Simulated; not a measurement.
Cd³⁺ (Z = 48, 45 electrons); electrons: [Kr] 4d9 (open shells shared over both j by 2j + 1). Level of theory: Dirac Kohn-Sham, Wu-Cohen GGA, spin-unpolarised, spherical densities, finite nucleus. Computed with the in-house radial solver.

```
Z 48
configuration [Kr] 4d9
relativity Dirac
functional wc,pbe
spin unpolarised
j_filling average
nucleus finite rms 4.6087 fm
c 137.035999084
```

The run was one of a batch (task.json lists them), launched with:
```bash
python run_ks.py task.json out
```

Wanted: the electron density ρ(r) on a logarithmic scale.

The density falls from 110000 electrons/bohr³ at the inner end (r = 0.0010 bohr) to 0.001 at r = 3.03 bohr, a common measure of the size of an atom or ion. The highest occupied orbital, 4d5/2 (⟨r⟩ = 1.20 bohr, −45.5 eV), is also the most diffuse and sets the fall-off far out: over the last part drawn ln ρ falls by 3.5 per bohr, against 2√(−2ε) = 3.7 for the pure exponential. The steps in the slope mark the shells; the radial density has its minima at 0.042, 0.18 and 0.62 bohr.

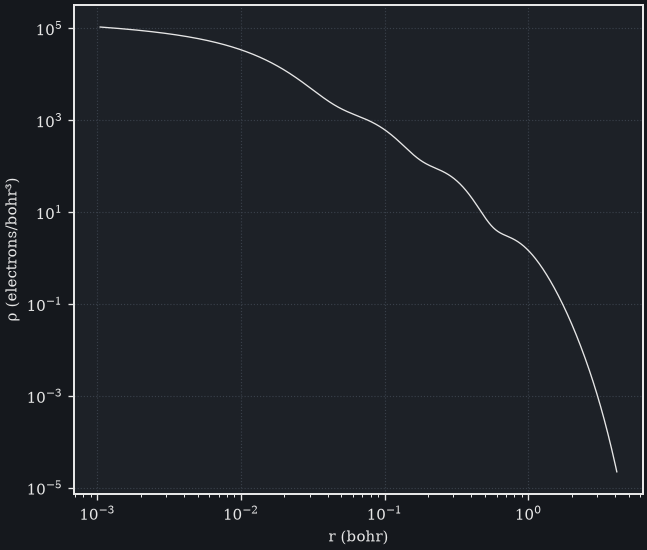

The run behind this needed 0.14 s on one thread (processor not recorded).
